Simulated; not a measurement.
# Atoms in MnO

MnO (space group Cmc2₁, No. 36), with a = 3.308 Å, b = 5.308 Å and c = 5.461 Å. Cell and atoms were relaxed with PBEsol.

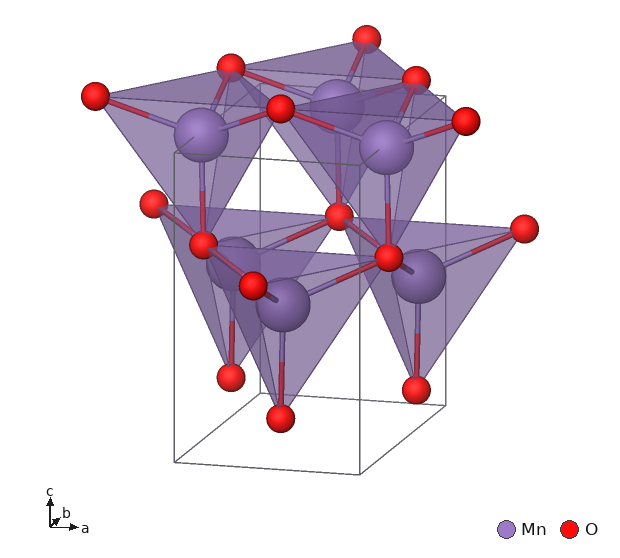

The Mn atoms sit inside the shaded polyhedra. The frame is the conventional cell. Atoms beyond the cell are drawn where they complete the neighbours of those inside.

Around each Mn lie four O, at the corners of a tetrahedron, 1.98–1.99 Å away. The MnO₄ tetrahedra share corners with one another. Each O is bound to four Mn. The bonds link all atoms into one three-dimensional net.

The conventional cell holds 4 formula units in 95.9 Å³, which makes a density of 4.91 g/cm³.

Measured cost: 5.5 min on 4 threads of Arm Neoverse V1, shared host (cell relaxation, PBEsol, spin-polarised, MnO, 8 atoms, k-mesh 10×8×6, cutoff 420 eV).
